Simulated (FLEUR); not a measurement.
## Sn: 7 runs along one coordinate

System: Sn (I4₁/amd, 2 atoms in the cell).
Method: Kohn-Sham DFT of a periodic cell, PBEsol, all-electron, no spin polarisation (FLEUR MaX-R8.1 (later development tree)).

The 7 runs differ only in the geometry, by an even scaling of the cell at fixed fractional positions. The structure derives from a Materials Project entry.

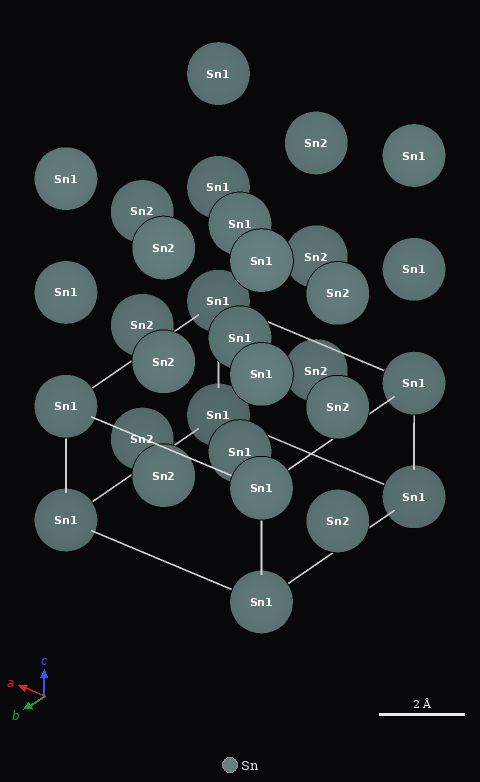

Figure 1. The structure of run 4 (spheres-only view of the cell 2 times as large as that of the calculation, set on its symmetry axes, repeated 1 × 1 × 3, seen at an oblique angle; atoms are numbered from 1 in the order of the input). An atom can appear more than once, as a periodic image.

**Input of run 4**
```
<?xml version="1.0" encoding="UTF-8" standalone="no"?>
<fleurInput fleurInputVersion="0.39">
   <comment>
      Sn                                                                                                  
   </comment>
   <calculationSetup>
      <cutoffs Kmax="4.1" Gmax="12.7" GmaxXC="12.7" numbands="0"/>
      <scfLoop itmax="60" minDistance="0.00001" maxIterBroyd="15" imix="Anderson" alpha="0.05" precondParam="0.0" spinf="2.0" sdNocoIR="T"/>
      <coreElectrons ctail="T" frcor="F" kcrel="0" coretail_lmax="0"/>
      <xcFunctional name="PBEs" relativisticCorrections="F"/>
      <magnetism jspins="1"/>
      <soc l_soc="F" theta="0.0" phi="0.0" spav="F"/>
      <expertModes spex="0" secvar="F"/>
      <geometryOptimization l_f="T" forcealpha="1.0" forcemix="BFGS" epsdisp="0.0005" epsforce="0.0002"/>
      <ldaU l_linMix="F" mixParam="0.05" spinf="1.0"/>
   </calculationSetup>
   <cell>
      <bzIntegration valenceElectrons="44.0" mode="hist" fermiSmearingEnergy="0.00183747">
         <kPointListSelection listName="default-1"/>
         <!-- k-points included here -->
         <xi:include xmlns:xi="http://www.w3.org/2001/XInclude" href="kpts.xml"> </xi:include>
      </bzIntegration>
      <!-- symmetry operations included here -->
      <xi:include xmlns:xi="http://www.w3.org/2001/XInclude" href="sym.xml"> </xi:include>
      <bulkLattice scale="1.0">
         <bravaisMatrix>
            <row-1>   -5.5560602283737479     5.5560602283737479     3.0222427495490689</row-1>
            <row-2>    5.5560602283737479    -5.5560602283737479     3.0222427495490689</row-2>
            <row-3>    5.5560602283737479     5.5560602283737479    -3.0222427495490689</row-3>
         </bravaisMatrix>
      </bulkLattice>
   </cell>
   <atomSpecies>
      <species name="Tin (Sn)" element="Sn" atomicNumber="50">
         <mtSphere radius="2.59" gridPoints="879" logIncrement="0.015"/>
         <atomicCutoffs lmax="10" lnonsphr="10"/>
         <electronConfig flipSpins="F">
            <coreConfig>(1s1/2) (2s1/2) (2p1/2) (2p3/2) (3s1/2) (3p1/2) (3p3/2) (3d3/2) (3d5/2)</coreConfig>
            <valenceConfig>(4s1/2) (4p1/2) (4p3/2) (5s1/2) (4d3/2) (4d5/2) (5p1/2) (5p3/2)</valenceConfig>
            <stateOccupation state="(5p1/2)" spinUp="0.333333" spinDown="0.333333"/>
            <stateOccupation state="(5p3/2)" spinUp="0.666667" spinDown="0.666667"/>
         </electronConfig>
         <energyParameters s="5" p="5" d="4" f="4"/>
         <lo type="SCLO" l="0" n="4" eDeriv="0"/>
         <lo type="SCLO" l="1" n="4" eDeriv="0"/>
         <lo type="SCLO" l="1" n="4" eDeriv="1"/>
         <lo type="SCLO" l="2" n="4" eDeriv="2"/>
         <lo type="SCLO" l="3" n="4" eDeriv="2"/>
      </species>
   </atomSpecies>
   <atomGroups>
      <atomGroup species="Tin (Sn)">
         <relPos label="                   1">1.000/8.000 -1.000/8.000 -1.000/4.000</relPos>
         <relPos label="                   2">-1.000/8.000 1.000/8.000 1.000/4.000</relPos>
         <force calculate="T" relaxXYZ="TTT"/>
      </atomGroup>
   </atomGroups>
   <output dos="F" band="F" slice="F">
      <checks vchk="F" cdinf="F"/>
      <bandDOS minEnergy="-.5*Htr" maxEnergy="0.5*Htr" sigma="0.015" storeEVData="T"/>
      <vacuumDOS vacdos="F" integ="F" star="F" nstars="0" locx1="0.0" locy1="0.0" locx2="0.0" locy2="0.0" nstm="0" tworkf="0.0"/>
      <unfoldingBand unfoldBand="F" supercellX="1" supercellY="1" supercellZ="1"/>
      <plotting iplot="0" polar="F">
         <plot TwoD="T" vec1="  1.0  0.0  0.0" vec2="  0.0  1.0  0.0" vec3="  0.0  0.0  1.0" zero="  0.0  0.0  0.0" file="plot"/>
      </plotting>
      <chargeDensitySlicing numkpt="0" minEigenval="0.0" maxEigenval="0.0" nnne="0" pallst="F"/>
      <specialOutput eonly="F"/>
      <moessbauerParams electricFieldGradient="T" isomerShift="T" coreHyperfine="T" valenceHyperfine="T"/>
      <magneticCircularDichroism mcd="F" energyLo="-10.0" energyUp="0.0"/>
   </output>
  <!-- We include the file relax.xml here to enable relaxations (see documentation) -->
  <xi:include xmlns:xi="http://www.w3.org/2001/XInclude" href="relax.xml"> <xi:fallback/> </xi:include>
</fleurInput>
```

Command:
```bash
inpgen -f crystal.txt -profile fastHighL; fleur_MPI
```

Run 6 has the same physical settings and fractional positions; its lattice vectors (Å) are:
```
  -2.978831    2.978831    1.620348
   2.978831   -2.978831    1.620348
   2.978831    2.978831   -1.620348
```

**Results, with one run withheld**

```csv
run,volume per atom (Å³),"free energy per atom, from the lowest run given (meV)"
1,25.991,5.63
2,26.544,0.67
3,27.097,0.00
4,27.650,3.12
5,28.203,9.67
6,28.756,?
7,29.309,31.46
```

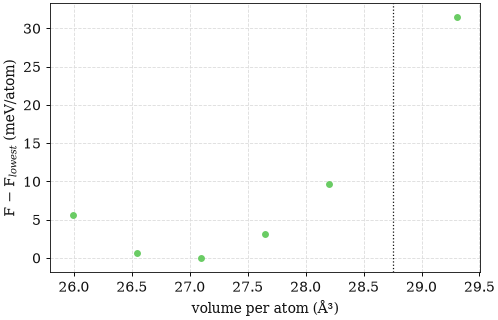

Figure 2. Free energy per atom of the runs given; the dotted line marks run 6.

What should run 6 give?

A cubic polynomial in V^(−2/3) (the Birch–Murnaghan form), fitted to the 6 runs given, misses them by at most 0.01 meV per atom. With x = V^(−2/3) − 0.10995 Å⁻², it reads F = 1.4468 − 2376.6 x + 8.4025e+05 x² + 2.5532e+06 x³ (meV per atom). At run 6 it gives 19.22 meV per atom, and the run itself gives 19.22. The fit has its minimum at 26.911 Å³ per atom, where V d²F/dV² gives 55.8 GPa. Cell shape and fractional positions are held, so this is the stiffness under even scaling; the relaxed bulk modulus wasn't computed.

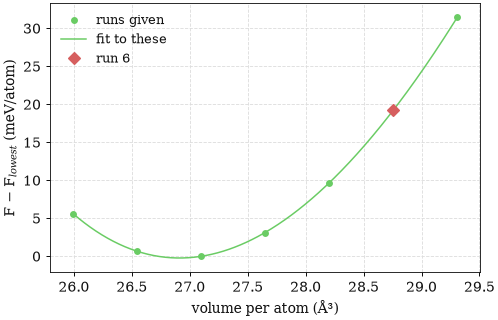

Figure 3. The fit and the withheld run.

**Output (run 6)**
```
Welcome to FLEUR        (www.flapw.de)
      MaX-Release 8.1          (www.max-centre.eu)

 ========== k-point set info ==========
 Selected k-point list: default-1
 k-point list type: mesh
 9 x 9 x 9
 Number of k points: 75

 ------------Calculation Setup---------------------------
 Number of MPI-tasks      :            1
 Number of PE/node        :            1
 Number of OMP-threads    :            1
 Most efficient MPI parallelization for:
           1           3           5          15          25          75
 Additional eigenvalue parallelization possible
 Number of basis functions:          534
 Approximate size of matrices (H+S) per k-point:         0.004 GB
 --------------------------------------------------------

 Iteration:     1   Distance:       4.49083239 me/bohr^3

 Iteration:     2   Distance:       4.19633150 me/bohr^3

 Iteration:     3   Distance:       1.56569131 me/bohr^3

 Iteration:     4   Distance:       0.14057346 me/bohr^3

 Iteration:     5   Distance:       0.12106337 me/bohr^3

 Iteration:     6   Distance:       0.01666730 me/bohr^3

 Iteration:     7   Distance:       0.00384494 me/bohr^3

 Iteration:     8   Distance:       0.00192739 me/bohr^3

 Iteration:     9   Distance:       0.00011625 me/bohr^3

 Iteration:    10   Distance:       0.00012490 me/bohr^3

 Iteration:    11   Distance:       0.00001771 me/bohr^3

 Iteration:    12   Distance:       0.00000348 me/bohr^3

 ********************************************************************
 Run finished successfully
 Stop message:
   all done
 ********************************************************************
```

Wall-clock times with 2 atoms in the input: PBEsol equation of state (6 runs), 63 to 75 s each; PBEsol single point, 2 min. They ran on one thread of Arm Neoverse V2. The times give a sense of scale, and aren't a controlled comparison. The hosts were shared, so the times are rough.
